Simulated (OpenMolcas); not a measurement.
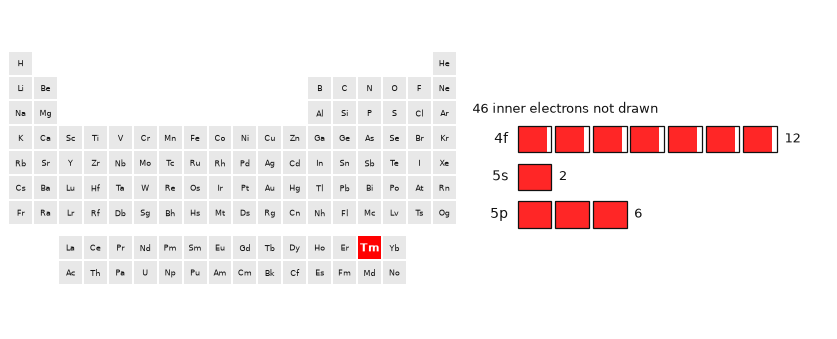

**Figure 1.** Left, the place of thulium in the periodic table; right, the outer shells of the leading configuration of the lowest level: a box for each of the 2l + 1 orbitals, shaded by the share of the shell that is filled, with the electron count at the right.

**Run report: Tm³⁺, multiconfigurational calculation (part 1 of 2)**

System: Tm³⁺, among 6 point charges of −1 e at 2.84 Å, octahedron (Oh), whose field is part of the energies.
Method: state-averaged CASSCF, active space 12 electrons in the shell 4f, basis ANO-RCC-VDZP, DKH2 scalar Hamiltonian, spin-orbit coupling by RASSI with atomic mean-field integrals (OpenMolcas).

**Input**
```
&GATEWAY
Coord
1

Tm 0.0 0.0 0.0
Basis=ANO-RCC-VDZP
Group=XYZ
NoMove
AngMom=0.0 0.0 0.0
AMFI
XField
3 Angstrom 0
2.840000 0.000000 0.000000 -1.000000
0.000000 2.840000 0.000000 -1.000000
0.000000 0.000000 2.840000 -1.000000
&SEWARD
&RASSCF
FileOrb=start.orb
Symmetry=1
Spin=3
nActEl=12 0 0
Inactive=15 12
Ras2=0 7
CIRoot=21 21 1
SDav=21
CIMx=300
Iter=120 100
PrWF=0.3
OrbListing=Nothing
MaxOrb=0
>>> COPY $Project.JobIph JOB001
&RASSCF
FileOrb=start.orb
Symmetry=1
Spin=1
nActEl=12 0 0
Inactive=15 12
Ras2=0 7
CIRoot=28 28 1
SDav=28
CIMx=300
Iter=120 100
PrWF=0.3
OrbListing=Nothing
MaxOrb=0
CIOnly
>>> COPY $Project.JobIph JOB002
&RASSI
NrOfJobIphs=2 21 27
1 2 3 4 5 6 7 8 9 10 11 12 13 14 15 16 17 18 19 20 21
1 2 3 4 5 6 7 8 9 10 11 12 13 14 15 16 17 18 19 20 21 22 23 24 25 26 27
IphNames
JOB001
JOB002
EJob
SpinOrbit
DIPRint=1.0
SOCoupling=1000.0
Subsets=2
Property=9
'ANGMOM' 1 'ANGMOM' 2 'ANGMOM' 3 'MLTPL  1' 1 'MLTPL  1' 2 'MLTPL  1' 3
'AMFI' 1 'AMFI' 2 'AMFI' 3
SOProperty=3
'ANGMOM' 1 'ANGMOM' 2 'ANGMOM' 3
```

The file start.orb holds starting orbitals from an earlier step. A driver script formed the levels outside the program, from RASSI's spin-orbit matrix and the active-space energies, averaged over the components of each term or state.

**Log (extracts)**
```
--- SEWARD ---
Basis set label: TM.ANO-RCC...7S6P4D2F1G.

      Electronic valence basis set:
      ------------------
      Associated Effective Charge  69.000000 au
      Associated Actual Charge     69.000000 au
      Nuclear Model: Point charge

      Shell  nPrim  nBasis  Cartesian Spherical Contaminant
         s      25       7        X
         p      22       6        X
         d      15       4                 X
         f      11       2                 X
         g       4       1                 X
                  Relativistic Douglas-Kroll-Hess integrals:
                    - DKH order of Hamiltonian: 2
                    - DKH order of Properties : 0
                  Atomic mean-field integrals
--- RASSCF ---
Wave function specifications:
      -----------------------------

      Number of closed shell electrons          54
      Number of electrons in active shells      12
      Max number of holes in RAS1 space          0
      Max nr of electrons in RAS3 space          0
      Number of inactive orbitals               27
      Number of active orbitals                  7
      Number of secondary orbitals              34
      Spin quantum number                      1.0
      State symmetry                             1
Orbital specifications:
      -----------------------

      Symmetry species                           1   2
                                                ag  au
      Frozen orbitals                            0   0
      Inactive orbitals                         15  12
      Active orbitals                            0   7
      RAS1 orbitals                              0   0
      RAS2 orbitals                              0   7
      RAS3 orbitals                              0   0
      Secondary orbitals                        21  13
      Deleted orbitals                           0   0
      Number of basis functions                 36  32
      Number of CSFs                            21
      Number of root(s) required                21
      Iter CI   SX   CI       RASSCF       Energy    max ROT     max BLB   max BLB  Level Ln srch  Step   QN
          iter iter root      energy       change     param      element    value   shift minimum  type update
 Nr of preliminary CI iterations:   1
      Total energies have been shifted. Add               -13000.00 au
        1   1    7    0  -556.52397989    0.00E+00  -6.45E-02   16  29 2  4.28E-01*  0.02   0.00    SX    NO
        2   1    8    0  -556.55038261   -2.64E-02*  7.31E-02   14  27 2 -4.37E-01*  0.00   0.00    SX    NO
        3   1    7    0  -556.51607592    3.43E-02* -7.54E-02   16  29 2  5.05E-01*  0.02   0.00    SX    NO
        4   1    8    0  -556.51967178   -3.60E-03*  7.88E-02   14  27 2 -4.76E-01*  0.00   0.00    SX    NO
        5   1    7    0  -556.48589428    3.38E-02* -2.45E-02   14  27 2  5.49E-01*  0.04   0.48    LS   YES
        6   1    7    0  -556.65853283   -1.73E-01* -2.97E-02   14  27 2  2.16E-01*  0.00   1.66    SX   YES
        7   1    8    0  -556.67027657   -1.17E-02*  2.50E-02   14  27 2 -1.68E-01*  0.00   0.55    SX   YES
        8   1    7    0  -556.67412716   -3.85E-03* -2.26E-02   14  27 2  1.55E-01*  0.00   0.53    SX   YES
        9   1    7    0  -556.67712744   -3.00E-03* -2.10E-02   14  27 2 -1.38E-01*  0.00   0.52    SX   YES
       10   1    7    0  -556.67825908   -1.13E-03* -2.00E-02   14  27 2  1.34E-01*  0.00   0.51    SX   YES
       11   1    7    0  -556.67960824   -1.35E-03*  1.93E-02   14  27 2 -1.25E-01*  0.00   0.51    SX   YES
       12   1    7    0  -556.68000450   -3.96E-04* -1.88E-02   14  27 2  1.24E-01*  0.00   0.51    SX   YES
       13   1    7    0  -556.68077683   -7.72E-04* -1.84E-02   14  27 2 -1.18E-01*  0.00   0.51    SX   YES
       14   1    7    0  -556.68088235   -1.06E-04* -1.81E-02   14  27 2  1.19E-01*  0.00   0.50    SX   YES
       15   1    7    0  -556.68139605   -5.14E-04* -1.79E-02   14  27 2 -1.15E-01*  0.00   0.51    SX   YES
       16   1    7    0  -556.68136343    3.26E-05* -1.28E-02   14  27 2  1.16E-01*  0.00   0.50    SX   YES
       17   1    7    0  -556.68908879   -7.73E-03*  3.85E-03   14  27 2 -4.97E-02*  0.00   0.70    QN   YES
       18   1    5    0  -556.69085788   -1.77E-03*  2.96E-05   12  25 2  1.72E-04*  0.00   1.00    QN   YES
       19   1    4    0  -556.69085792   -3.53E-08* -4.25E-06   12  25 2  2.26E-05   0.00   1.15    QN   YES
       20   1    3    0  -556.69085792   -5.95E-10   7.64E-08    9  25 2 -5.41E-07   0.00   1.01    QN   YES
      Convergence after 20 iterations
       21   1    3    0  -556.69085792    5.46E-12   7.64E-08   16  25 2  7.13E-08   0.00   1.01    QN   YES
      Natural orbitals and occupation numbers for root  1
      sym 2:   1.949206   2.000000   1.364530   1.949206   1.364530   1.686264   1.686264
      Natural orbitals and occupation numbers for root  2
      sym 2:   1.706625   1.937438   1.937438   1.355937   1.706625   2.000000   1.355937
      Natural orbitals and occupation numbers for root  3
      sym 2:   1.365716   1.952281   1.682004   1.365716   1.952281   1.682004   2.000000
::    RASSCF root number  1 Total energy: -13556.72724715
::    RASSCF root number  2 Total energy: -13556.72724715
::    RASSCF root number  3 Total energy: -13556.72724715
::    RASSCF root number  4 Total energy: -13556.72719046
::    RASSCF root number  5 Total energy: -13556.72719046
::    RASSCF root number  6 Total energy: -13556.72697315
::    RASSCF root number  7 Total energy: -13556.72697315
::    RASSCF root number  8 Total energy: -13556.72697315
::    RASSCF root number  9 Total energy: -13556.72684289
::    RASSCF root number 10 Total energy: -13556.72684289
::    RASSCF root number 11 Total energy: -13556.72684289
::    RASSCF root number 12 Total energy: -13556.69096062
::    RASSCF root number 13 Total energy: -13556.69088145
::    RASSCF root number 14 Total energy: -13556.69088145
::    RASSCF root number 15 Total energy: -13556.69088145
::    RASSCF root number 16 Total energy: -13556.69079680
::    RASSCF root number 17 Total energy: -13556.69079680
::    RASSCF root number 18 Total energy: -13556.69079680
::    RASSCF root number 19 Total energy: -13556.55815014
::    RASSCF root number 20 Total energy: -13556.55815014
::    RASSCF root number 21 Total energy: -13556.55815014
--- RASSCF ---
Wave function specifications:
      -----------------------------

      Number of closed shell electrons          54
      Number of electrons in active shells      12
      Max number of holes in RAS1 space          0
      Max nr of electrons in RAS3 space          0
      Number of inactive orbitals               27
      Number of active orbitals                  7
      Number of secondary orbitals              34
      Spin quantum number                      0.0
      State symmetry                             1
Orbital specifications:
      -----------------------

      Symmetry species                           1   2
                                                ag  au
      Frozen orbitals                            0   0
      Inactive orbitals                         15  12
      Active orbitals                            0   7
      RAS1 orbitals                              0   0
      RAS2 orbitals                              0   7
      RAS3 orbitals                              0   0
      Secondary orbitals                        21  13
      Deleted orbitals                           0   0
      Number of basis functions                 36  32
      Number of CSFs                            28
      Number of root(s) required                28
      Iter CI   SX   CI       RASSCF       Energy    max ROT     max BLB   max BLB  Level Ln srch  Step   QN
          iter iter root      energy       change     param      element    value   shift minimum  type update
 Nr of preliminary CI iterations:   1
        1   1    0    0-13556.60585969    0.00E+00   0.00E+00   16  29 2 -7.78E-03*  0.00   0.00    SX    NO
      Natural orbitals and occupation numbers for root  1
      sym 2:   1.999995   1.987595   1.788628   1.222597   1.988122   1.795581   1.217482
      Natural orbitals and occupation numbers for root  2
      sym 2:   1.172956   1.981620   1.993379   1.291239   1.861470   1.702031   1.997304
      Natural orbitals and occupation numbers for root  3
      sym 2:   1.814572   1.964973   1.185505   1.973492   1.208979   1.999915   1.852564
::    RASSCF root number  1 Total energy: -13556.68627235
::    RASSCF root number  2 Total energy: -13556.68627235
::    RASSCF root number  3 Total energy: -13556.68627235
::    RASSCF root number  4 Total energy: -13556.68586479
::    RASSCF root number  5 Total energy: -13556.68586479
::    RASSCF root number  6 Total energy: -13556.68576413
::    RASSCF root number  7 Total energy: -13556.68576413
::    RASSCF root number  8 Total energy: -13556.68576413
::    RASSCF root number  9 Total energy: -13556.68562340
::    RASSCF root number 10 Total energy: -13556.59974339
::    RASSCF root number 11 Total energy: -13556.59974339
::    RASSCF root number 12 Total energy: -13556.59939592
::    RASSCF root number 13 Total energy: -13556.59939592
::    RASSCF root number 14 Total energy: -13556.59939592
::    RASSCF root number 15 Total energy: -13556.57269804
::    RASSCF root number 16 Total energy: -13556.57269804
::    RASSCF root number 17 Total energy: -13556.57267284
::    RASSCF root number 18 Total energy: -13556.57267284
::    RASSCF root number 19 Total energy: -13556.57267284
::    RASSCF root number 20 Total energy: -13556.57259365
::    RASSCF root number 21 Total energy: -13556.57234355
::    RASSCF root number 22 Total energy: -13556.57234355
::    RASSCF root number 23 Total energy: -13556.57234355
::    RASSCF root number 24 Total energy: -13556.57227306
::    RASSCF root number 25 Total energy: -13556.57227306
::    RASSCF root number 26 Total energy: -13556.57227306
::    RASSCF root number 27 Total energy: -13556.57221164
::    RASSCF root number 28 Total energy: -13556.35086460
```

(Continued in part 2.) Outcome of the run: converged.

Run time: the OpenMolcas run behind this took 7.4 s of wall time on one thread (processor not recorded).
